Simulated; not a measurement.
# Geometry relaxation, with input and output: Ta23GeN30 (part 1 of 3)

Ta23GeN30 (defect cell, 54 atoms in the cell), computed with DFT PBE, scalar-relativistic, plane waves, PAW, spin-polarised.

The structure derives from a Materials Project entry.

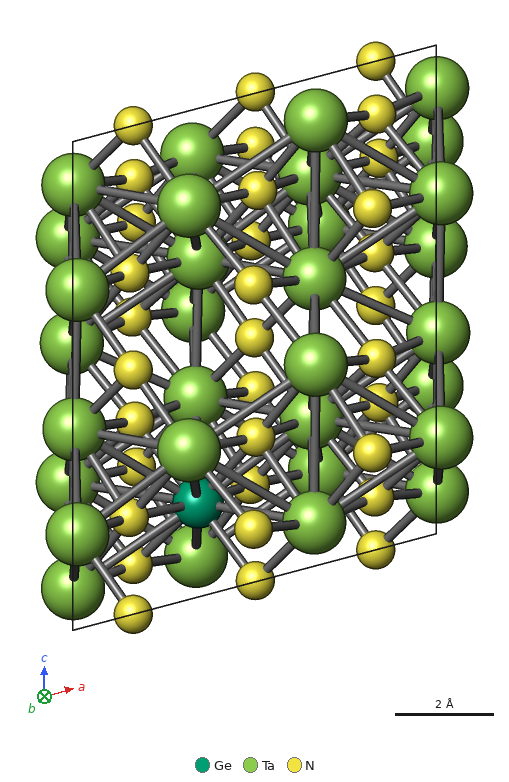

The starting structure (ball-and-stick view of the cell of the calculation, along the b axis). An atom can appear more than once, as a periodic image.

## Input file
```yaml
crystal:
  lattice:
    - [3.43627, -3.43627, -6.412429]
    - [-3.436271, 3.436271, -6.412429]
    - [6.872541, 6.872541, -4.274953]
  atoms:
    - { symbol: Ge, position: [0.3447993616, 0.5263191211, 0.1929301962], spin: 0.5 }
    - { symbol: Ta, position: [0.346591, 0.523994, 0.694123] }
    - { symbol: Ta, position: [0.679924, 0.857327, 0.194123] }
    - { symbol: Ta, position: [0.679924, 0.857327, 0.694123] }
    - { symbol: Ta, position: [0.013258, 0.19066, 0.194123] }
    - { symbol: Ta, position: [0.013258, 0.19066, 0.694123] }
    - { symbol: Ta, position: [0.6641328956, 0.2785593322, 0.0895367907] }
    - { symbol: Ta, position: [0.664556, 0.27631, 0.588701] }
    - { symbol: Ta, position: [1.0012640659, 0.6146915028, 0.0861827484] }
    - { symbol: Ta, position: [0.997889, 0.609643, 0.588701] }
    - { symbol: Ta, position: [0.3390289338, 0.9454764548, 0.0855883202] }
    - { symbol: Ta, position: [0.331223, 0.942976, 0.588701] }
    - { symbol: Ta, position: [0.668777, 0.057024, 0.411299] }
    - { symbol: Ta, position: [0.668777, 0.057024, 0.911299] }
    - { symbol: Ta, position: [0.005042473, 0.3859207196, 0.4105580607] }
    - { symbol: Ta, position: [0.002111, 0.390357, 0.911299] }
    - { symbol: Ta, position: [0.3380955671, 0.7185351066, 0.4101323732] }
    - { symbol: Ta, position: [0.3290519672, 0.7193059357, 0.9087497971] }
    - { symbol: Ta, position: [0.986742, 0.80934, 0.305877] }
    - { symbol: Ta, position: [0.986742, 0.80934, 0.805877] }
    - { symbol: Ta, position: [0.3199320659, 0.1398707069, 0.305345516] }
    - { symbol: Ta, position: [0.320076, 0.142673, 0.805877] }
    - { symbol: Ta, position: [0.6577558866, 0.4709592169, 0.3053314101] }
    - { symbol: Ta, position: [0.653409, 0.476006, 0.805877] }
    - { symbol: "N", position: [0.502275804, 0.4945142041, 0.00258615], spin: 0.5 }
    - { symbol: "N", position: [0.5, 0.5, 0.5] }
    - { symbol: "N", position: [0.833334, 0.833333, 0.0] }
    - { symbol: "N", position: [0.833334, 0.833333, 0.5] }
    - { symbol: "N", position: [0.166666, 0.166667, 0.0] }
    - { symbol: "N", position: [0.166666, 0.166667, 0.5] }
    - { symbol: "N", position: [0.1669411181, 0.7620644784, 0.1019330203], spin: 0.5 }
    - { symbol: "N", position: [0.164035, 0.763463, 0.608753] }
    - { symbol: "N", position: [0.497369, 0.096796, 0.108753] }
    - { symbol: "N", position: [0.497369, 0.096796, 0.608753] }
    - { symbol: "N", position: [0.830702, 0.430129, 0.108753] }
    - { symbol: "N", position: [0.830702, 0.430129, 0.608753] }
    - { symbol: "N", position: [0.503767766, 0.2986146712, 0.2957778255], spin: 0.5 }
    - { symbol: "N", position: [0.508849, 0.291342, 0.799714] }
    - { symbol: "N", position: [0.842182, 0.624676, 0.299714] }
    - { symbol: "N", position: [0.842182, 0.624676, 0.799714] }
    - { symbol: "N", position: [0.175515, 0.958009, 0.299714] }
    - { symbol: "N", position: [0.175515, 0.958009, 0.799714] }
    - { symbol: "N", position: [0.824485, 0.041991, 0.200286] }
    - { symbol: "N", position: [0.824485, 0.041991, 0.700286] }
    - { symbol: "N", position: [0.1559629111, 0.3744266578, 0.2003825816], spin: 0.5 }
    - { symbol: "N", position: [0.157818, 0.375324, 0.700286] }
    - { symbol: "N", position: [0.4886833445, 0.7034817593, 0.2020281344], spin: 0.5 }
    - { symbol: "N", position: [0.491151, 0.708658, 0.700286] }
    - { symbol: "N", position: [0.1712100401, 0.5682702994, 0.3944374928], spin: 0.5 }
    - { symbol: "N", position: [0.169298, 0.569871, 0.891247] }
    - { symbol: "N", position: [0.502631, 0.903204, 0.391247] }
    - { symbol: "N", position: [0.502631, 0.903204, 0.891247] }
    - { symbol: "N", position: [0.835965, 0.236537, 0.391247] }
    - { symbol: "N", position: [0.835965, 0.236537, 0.891247] }
magnetization:
  spin_polarized: true
basis:
  ecutwfc: 420
  fft_grid_basis: typed
kpoints:
  mp_grid: { grid: [2, 2, 1] }
hamiltonian:
  xc: pbe
  pseudopotentials: { kind: paw }
scf:
  occupations: { method: gaussian, width: 0.05 }
output:
  forces: true
  stress: false
  eigenvalues: false
  bader: false
  write_density: false
  volumetric_format: npy
  populations: true
relax:
  adjacent_minimum: "off"
  max_steps: 30
  f_tol: 0.05
```

Hardware: 8 threads of Intel Xeon @ 2.50GHz (Skylake/Cascade Lake), 32 GiB of memory available, shared host.

Command:
```bash
dft run input.yaml --threads 8 --pin off --max-ram 16384MiB --backend cpu --events-out ev --progress --plain --runs-dir out
```

## Log
```
settings of this run that can trade accuracy for cost: output.eigenvalues: false. Do not mix this run's numbers with those of runs without the same settings; the input reference describes each key
Engine: dft, x86_64-unknown-linux-gnu
Pseudopotentials: kind: paw
Pseudopotential: Ge, paw, valence charge 14, recommended cutoff 420 eV (normal), Ge.paw
Pseudopotential: Ta, paw, valence charge 13, recommended cutoff 420 eV (normal), Ta.paw
Pseudopotential: N, paw, valence charge 5, recommended cutoff 420 eV (normal), N.paw
Functional definition: PBE
  parameter kappa = 0.804
  parameter beta = 0.06672455060314922
  exchange = pbe_x(kappa = kappa, mu = beta*pi^2/3)
  correlation = pbe_c(beta = beta)
Crystal: 54 atoms, lattice volume = 605.741 Å³
Basis set: ecut = 420 eV, 11849 PW (Γ), exchange–correlation on 108×108×144 points (8 copies of the dense FFT grid, shifted against one another)
Bands: 288, of which v1, the nominal top of the filled ones, is band 232 counted from 1 (231 counted from 0)
Symmetry: 1 space group operations
Space group: P1 (ITA 1), of the structure as read, at distance tolerance 8.5e-5 Å
Magnetic group: BNS 1.1 (UNI 1), of the structure as read, at distance tolerance 8.5e-5 Å
k-points: 4
Non-local potential: Ge, projectors of the file, l = 0: 2, l = 1: 2, l = 2: 3, l = 3: 1
Non-local potential: Ta, projectors of the file, l = 0: 3, l = 1: 2, l = 2: 2, l = 3: 1
Non-local potential: N, projectors of the file, l = 0: 2, l = 1: 2, l = 2: 1
PAW form: soft (Blöchl's): semilocal exchange-correlation on the pseudo side does not see the compensation charge
PAW one-centre angular grid: Ge, 590 points (default); XC on 64 Gauss nodes
PAW one-centre angular grid: Ta, 590 points (default); XC on 64 Gauss nodes
PAW one-centre angular grid: N, 110 points (default); XC on 64 Gauss nodes
Initial density: superposition of atomic densities (chi_scale 0.1, normalization cell, long waves kept (reshape's long-wave potential 0.37 eV rms))
Starting moments: Σ|m| = 3.5 μB on 7 of 54 sites
Initial wavefunctions: pseudopotential atomic-orbital guess
Functional: x = pbe(κ = 0.804, μ = 0.2195149727645171), c = pbe(β = 0.06672455060314922)
SCF iter   1: F=—  HF=-244309.797914 eV  |F-HF|=—  |Δ(HF+E_count)|=         —  Δρ=4.32e-2 (↑4.32e-2 ↓3.90e-2)  dr2=1.19e2  dr2_m=4.14e-1  M=0.875 μB ∫|m|=1.320 μB  β_m=0.30  ethr=3.10e-3  ⟨swp⟩=6.0  Hψ=8549  notcnv=0  defer=144
Mixer restart at iter 1: flushing history
preconditioner: auto → Kerker (q_TF=auto, 2.609 Å⁻¹)  [metal: Δε(μ)=0.012 eV  Ē_g=10.341 eV  σ=0.050 eV  W_gap=0.14  n_scr=190 (ndim 8)  ℏωp=25.2 eV  f_vac=0.000  D(μ)=15.30/eV (n_scr^D=100)]
spin=Collinear: Kerker preconditioning applied to the charge; magnetization (m = ρ↑ − ρ↓) channel mixes plain (no charge-response kernel on spin).
SCF iter   2: F=—  HF=-244304.327566 eV  |F-HF|=—  |Δ(HF+E_count)|=    5.47e0  Δρ=2.71e-2 (↑2.71e-2 ↓2.50e-2)  dr2=5.55e1  dr2_m=2.71e-1  M=0.755 μB ∫|m|=1.090 μB  β_m=0.51  ethr=3.10e-3  ⟨swp⟩=2.1  Hψ=3833  notcnv=0  defer=392
SCF iter   3: F=—  HF=-244308.712668 eV  |F-HF|=—  |Δ(HF+E_count)|=    4.39e0  Δρ=1.17e-2 (↑9.75e-3 ↓1.17e-2)  dr2=4.44e0  dr2_m=4.66e-2  M=0.388 μB ∫|m|=0.512 μB  β_m=0.66  ethr=3.10e-3  ⟨swp⟩=3.0  Hψ=3466  notcnv=0  defer=392
SCF iter   4: F=—  HF=-244309.957040 eV  |F-HF|=—  |Δ(HF+E_count)|=    1.24e0  Δρ=3.70e-3 (↑3.67e-3 ↓3.70e-3)  dr2=4.65e-1  dr2_m=2.06e-3  M=0.292 μB ∫|m|=0.331 μB  β_m=0.73  ethr=9.58e-4  ⟨swp⟩=2.4  Hψ=3623  notcnv=0  defer=396
SCF iter   5: F=—  HF=-244309.957624 eV  |F-HF|=—  |Δ(HF+E_count)|=   5.84e-4  Δρ=1.70e-3 (↑1.70e-3 ↓1.63e-3)  dr2=1.45e-1  dr2_m=1.38e-4  M=0.285 μB ∫|m|=0.303 μB  β_m=0.84  ethr=1.00e-4  ⟨swp⟩=2.0  Hψ=3454  notcnv=0  defer=396
SCF iter   6: F=—  HF=-244309.992302 eV  |F-HF|=—  |Δ(HF+E_count)|=         —  Δρ=1.01e-3 (↑9.76e-4 ↓1.01e-3)  dr2=5.25e-2  dr2_m=3.84e-5  M=0.286 μB ∫|m|=0.305 μB  β_m=0.84  ethr=3.14e-5  ⟨swp⟩=2.0  Hψ=3431  notcnv=0  defer=396
SCF iter   7: F=—  HF=-244309.993176 eV  |F-HF|=—  |Δ(HF+E_count)|=   8.74e-4  Δρ=4.55e-4 (↑4.55e-4 ↓4.37e-4)  dr2=1.33e-2  dr2_m=2.91e-5  M=0.305 μB ∫|m|=0.324 μB  β_m=0.92  ethr=1.13e-5  ⟨swp⟩=2.0  Hψ=3421  notcnv=0  defer=396
SCF iter   8: F=—  HF=-244309.997209 eV  |F-HF|=—  |Δ(HF+E_count)|=   4.03e-3  Δρ=3.20e-4 (↑3.06e-4 ↓3.20e-4)  dr2=5.00e-3  dr2_m=1.44e-5  M=0.320 μB ∫|m|=0.341 μB  β_m=0.80  ethr=2.87e-6  ⟨swp⟩=2.0  Hψ=3422  notcnv=0  defer=396
SCF iter   9: F=—  HF=-244309.997306 eV  |F-HF|=—  |Δ(HF+E_count)|=   9.75e-5  Δρ=1.07e-4 (↑1.06e-4 ↓1.07e-4)  dr2=3.44e-4  dr2_m=7.27e-6  M=0.342 μB ∫|m|=0.364 μB  β_m=0.83  ethr=1.08e-6  ⟨swp⟩=2.0  Hψ=3423  notcnv=0  defer=396
SCF iter  10: F=—  HF=-244309.997431 eV  |F-HF|=—  |Δ(HF+E_count)|=   1.25e-4  Δρ=6.07e-5 (↑6.04e-5 ↓6.07e-5)  dr2=1.10e-4  dr2_m=5.75e-6  M=0.354 μB ∫|m|=0.376 μB  β_m=0.91  ethr=7.43e-8  ⟨swp⟩=2.0  Hψ=3423  notcnv=0  defer=396
SCF iter  11: F=—  HF=-244309.997473 eV  |F-HF|=—  |Δ(HF+E_count)|=   4.18e-5  Δρ=3.75e-5 (↑3.47e-5 ↓3.75e-5)  dr2=1.74e-5  dr2_m=4.46e-6  M=0.370 μB ∫|m|=0.394 μB  β_m=0.96  ethr=2.37e-8  ⟨swp⟩=2.0  Hψ=3384  notcnv=0  defer=396
SCF iter  12: F=—  HF=-244309.997489 eV  |F-HF|=—  |Δ(HF+E_count)|=   1.56e-5  Δρ=3.01e-5 (↑2.73e-5 ↓3.01e-5)  dr2=6.82e-6  dr2_m=3.46e-6  M=0.384 μB ∫|m|=0.409 μB  β_m=0.98  ethr=3.76e-9  ⟨swp⟩=2.0  Hψ=4023  notcnv=0  defer=396
SCF iter  13: F=—  HF=-244309.997498 eV  |F-HF|=—  |Δ(HF+E_count)|=   9.67e-6  Δρ=2.35e-5 (↑2.22e-5 ↓2.35e-5)  dr2=2.15e-6  dr2_m=2.49e-6  M=0.396 μB ∫|m|=0.422 μB  β_m=0.99  ethr=1.47e-9  ⟨swp⟩=2.2  Hψ=4026  notcnv=0  defer=396
SCF iter  14: F=—  HF=-244309.997509 eV  |F-HF|=—  |Δ(HF+E_count)|=   1.07e-5  Δρ=1.69e-5 (↑1.57e-5 ↓1.69e-5)  dr2=8.00e-7  dr2_m=1.34e-6  M=0.412 μB ∫|m|=0.439 μB  β_m=0.99  ethr=4.64e-10  ⟨swp⟩=1.0  Hψ=7015  notcnv=0
SCF iter  15: F=—  HF=-244309.997517 eV  |F-HF|=—  |Δ(HF+E_count)|=   7.94e-6  Δρ=1.03e-5 (↑7.72e-6 ↓1.03e-5)  dr2=4.80e-7  dr2_m=4.06e-7  M=0.429 μB ∫|m|=0.458 μB  β_m=1.00  ethr=1.73e-10  ⟨swp⟩=3.1  Hψ=5595  notcnv=0
SCF iter  16: F=-244309.997520 eV  HF=-244309.997520 eV  |F-HF|=1.43e-7  |Δ(HF+E_count)|=   2.97e-6  Δρ=3.03e-6 (↑3.03e-6 ↓2.60e-6)  dr2=2.92e-7  dr2_m=1.53e-8  M=0.443 μB ∫|m|=0.474 μB  ethr=1.04e-10  ⟨swp⟩=3.0  Hψ=5175  notcnv=0
SCF 1 converged in 16 iterations: F = -244309.997520 eV  dr2 = 2.92e-7
  greatest PAW one-centre occupation: 0.999 electrons in one spin orbital (limit 2), on the Ta atom at site 8 (counted from 0), in its partial waves of l = 0
relax step   1: F+E_penalty+E_count = -244309.99751994 eV  Δ(F+E_penalty+E_count) = +0.000e0 eV  max|allowed force component| = 1.421e0 eV/Å  Δτ_max = 0.0000 Å  (16 SCF iters, dr2 threshold 6.25e-5 eV, accepted)
Initial density: handed on by an earlier stage of this run
Starting moments: Σ|m| = 3.5 μB on 7 of 54 sites; this step starts from the density that it was given
Initial wavefunctions: those handed on with the density
iter 1 solved again at ethr=2.60e-4 eV; its pass at ethr=3.10e-3 eV (dr2=1.20e0 eV) is discarded
```

Run time: the run behind this (54 atoms in its input) took 2.4 min of wall time on 8 threads of Intel Xeon Platinum 8259CL (Skylake/Cascade Lake). The machine was shared, so the time is rough. The program was a development build.
